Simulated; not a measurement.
# The first electron to leave Kr¹¹⁺

Aim: remove one electron from each of the outer sub-shells of Kr¹¹⁺ ([Ar] 3d(3/2: 4, 5/2: 3)) in turn, let the ion relax, and find the cheapest removal. The parent's configuration is the lowest that an earlier search found at this level.

Program: a radial shooting solver on a logarithmic mesh, Libxc functionals. Level of theory: Dirac Kohn-Sham, relativistic LDA (MacDonald-Vosko exchange, VWN5 correlation), spin-unpolarised, spherical densities, finite nucleus. These are calculated values, not measurements, unless marked.

## Step 1: Starting point

- element: krypton (Z = 36)
- charge: +11
- electrons: 25
- configuration: [Ar] 3d(3/2: 4, 5/2: 3)
- nuclear rms radius: 4.1884 fm

In the logs a row gives level, spin channel, occupation and eigenvalue; Etot, Ekin, Encl (electron-nucleus), Eh (Hartree) and Exc are energies, all in hartree; err is the last residual, it the number of iterations.

A shell typed twice in an input gives the lower j, then the higher j.

## Step 2: The parent, Kr¹¹⁺

The parent was computed earlier with the same settings: E = -2735.580290 hartree. Its outer levels (eV):

```csv
level,occupation,energy (eV)
2s1/2,2,-2131.6
2p1/2,2,-1956.6
2p3/2,4,-1903.0
3s1/2,2,-513.22
3p1/2,2,-450.79
3p3/2,4,-442.02
3d3/2,4,-333.53
3d5/2,3,-331.94
```

## Step 3: Remove 3d5/2: [Ar] 3d(3/2: 4, 5/2: 2)

Settings of this run:

```text
Z 36
configuration [Ar] 3d4 3d2
relativity Dirac
functional lda_x_rel,vwn5
spin unpolarised
j_filling energy
nucleus finite rms 4.1884 fm
c 137.035999084
```

Output:

```text
1s1/2   1   2.0000        -529.46594251
2s1/2   1   2.0000         -80.21178225
2p1/2   1   2.0000         -73.78209892
2p3/2   1   4.0000         -71.81459262
3s1/2   1   2.0000         -20.39469483
3p1/2   1   2.0000         -18.10524937
3p3/2   1   4.0000         -17.77247770
3d3/2   1   4.0000         -13.82498445
3d5/2   1   2.0000         -13.76353680
Etot -2722.6044789899775
Ekin 2791.6932359922766
Encl -6296.398128329519
Eh 861.7136312419611
Exc -79.61321789469638
err 7.951807186768898e-10
it 14
```

E − E(parent) = 353.09 eV.

## Step 4: Remove 3d3/2: [Ar] 3d(3/2: 3, 5/2: 3)

Input: that of step 3 with these lines changed.

```diff
@@ -1,3 +1,3 @@
 Z 36
-configuration [Ar] 3d4 3d2
+configuration [Ar] 3d3 3d3
 relativity Dirac
```

Output:

```text
1s1/2   1   2.0000        -529.47657011
2s1/2   1   2.0000         -80.22049021
2p1/2   1   2.0000         -73.79139399
2p3/2   1   4.0000         -71.82380721
3s1/2   1   2.0000         -20.39742337
3p1/2   1   2.0000         -18.10809968
3p3/2   1   4.0000         -17.77524686
3d3/2   1   3.0000         -13.82821429
3d5/2   1   3.0000         -13.76673511
Etot -2722.543015577841
Ekin 2791.509947245392
Encl -6296.023524935212
Eh 861.5752280555198
Exc -79.60466594354105
err 7.944309114428906e-10
it 14
```

E − E(parent) = 354.76 eV.

## Step 5: Remove 3p3/2: [Ne] 3s2 3p(1/2: 2, 3/2: 3) 3d(3/2: 4, 5/2: 3)

Input: that of step 4 with these lines changed.

```diff
@@ -1,3 +1,3 @@
 Z 36
-configuration [Ar] 3d3 3d3
+configuration [Ne] 3s2 3p2 3p3 3d4 3d3
 relativity Dirac
```

Output:

```text
1s1/2   1   2.0000        -529.63882387
2s1/2   1   2.0000         -80.14863166
2p1/2   1   2.0000         -73.74788227
2p3/2   1   4.0000         -71.77613617
3s1/2   1   2.0000         -20.37160507
3p1/2   1   2.0000         -18.08255286
3p3/2   1   3.0000         -17.75082936
3d3/2   1   4.0000         -13.78398003
3d5/2   1   3.0000         -13.72295359
Etot -2718.586030360464
Ekin 2787.5209316522373
Encl -6288.702258658319
Eh 862.1309106585749
Exc -79.53561401295732
err 9.36238471767537e-10
it 14
```

E − E(parent) = 462.44 eV.

## Step 6: Remove 3p1/2: [Ne] 3s2 3p(1/2: 1, 3/2: 4) 3d(3/2: 4, 5/2: 3)

Input: that of step 5 with these lines changed.

```diff
@@ -1,3 +1,3 @@
 Z 36
-configuration [Ne] 3s2 3p2 3p3 3d4 3d3
+configuration [Ne] 3s2 3p1 3p4 3d4 3d3
 relativity Dirac
```

Output:

```text
1s1/2   1   2.0000        -529.67744538
2s1/2   1   2.0000         -80.17073378
2p1/2   1   2.0000         -73.77101494
2p3/2   1   4.0000         -71.79902090
3s1/2   1   2.0000         -20.38123901
3p1/2   1   1.0000         -18.09256242
3p3/2   1   4.0000         -17.76055859
3d3/2   1   4.0000         -13.79481773
3d5/2   1   3.0000         -13.73371116
Etot -2718.25416670126
Ekin 2786.498896683628
Encl -6286.964385595318
Eh 861.7196743975526
Exc -79.50835218712285
err 9.230323145301795e-10
it 14
```

E − E(parent) = 471.47 eV.

## Step 7: What came out

```csv
case,final configuration,Δ-SCF (eV),−ε of the level emptied (eV)
remove 3d5/2,"[Ar] 3d(3/2: 4, 5/2: 2)",353.09,331.94
remove 3d3/2,"[Ar] 3d(3/2: 3, 5/2: 3)",354.76,333.53
remove 3p3/2,"[Ne] 3s2 3p(1/2: 2, 3/2: 3) 3d(3/2: 4, 5/2: 3)",462.44,442.02
remove 3p1/2,"[Ne] 3s2 3p(1/2: 1, 3/2: 4) 3d(3/2: 4, 5/2: 3)",471.47,450.79
```

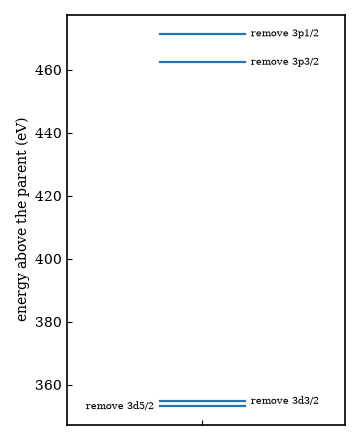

Cost of each removal (blue) and rearrangement (red).

In words: The 3d5/2 electron leaves first, at 353.09 eV; the next cheapest, 3d3/2, costs 354.76 eV. 3d5/2 is also the highest occupied level of the parent. NIST lists 350 eV (theoretical), between the same two configurations. Spin polarisation and multiplet splitting are left out, so open shells lie too high by an amount that depends on their filling.

Timing: 5 timed runs behind this took 0.1 s of wall time each, on one thread (processor not recorded).
